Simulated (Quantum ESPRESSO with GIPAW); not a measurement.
# KYP₂O₇: what parts the ¹⁷O shieldings of O(2) and O(3)

KYP₂O₇, orthorhombic, space group Cmcm (No. 63). The magnetic shielding tensors come from a GIPAW calculation (PBEsol, Quantum ESPRESSO), after the atoms had been relaxed in the given cell. The method adds up four parts: the currents of the core electrons, of the valence electrons as smooth waves, and two corrections for what these waves miss close to the nucleus, one diamagnetic and one paramagnetic.

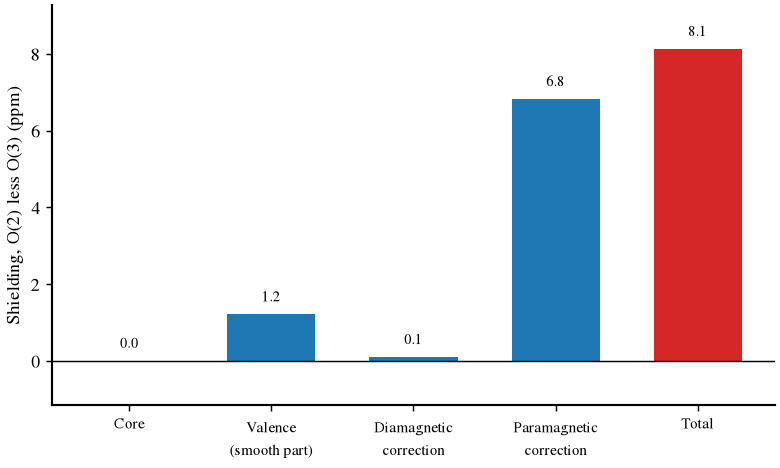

| site | neighbours | core | valence | diamagnetic corr. | paramagnetic corr. | shielding (ppm) |
| --- | --- | --- | --- | --- | --- | --- |
| O(3) | one P and one Y at 1.52 to 2.20 Å | 270.5 | 27.2 | 17.9 | −215.7 | 99.9 |
| O(1) | one P, one Y and two K at 1.53 to 3.21 Å | 270.5 | 28.1 | 17.8 | −213.1 | 103.3 |
| O(2) | the bridge P–O–P (angle 127°) | 270.5 | 28.5 | 18.0 | −208.9 | 108.0 |

O(2) is shielded by 8.1 ppm more than O(3). Most of this, 6.8 ppm, comes from the paramagnetic correction. The core part is that of the free atom and so the same on both. Paramagnetic currents need empty states that the field can mix in, so they answer to bonding far more than diamagnetic ones do. The structure is taken as given: this run doesn't tell whether it is the form that the compound takes at room conditions.

Measured cost of this study's runs, whether or not they are used above (PBEsol, KYP2O7, 22 atoms, k-mesh 3×3×2, cutoff 55 Ry), all on 4 MPI ranks of Arm Neoverse V1, shared host:

| program | run | wall time |
| --- | --- | --- |
| Quantum ESPRESSO | SCF | 7.3 min |
| Quantum ESPRESSO's gipaw.x | NMR shieldings | 49 min |

Each time is that of one step. Some steps read the files of earlier runs, which need not all be listed here.

[This study's Quantum ESPRESSO runs used a patched development version (8.0dev).]
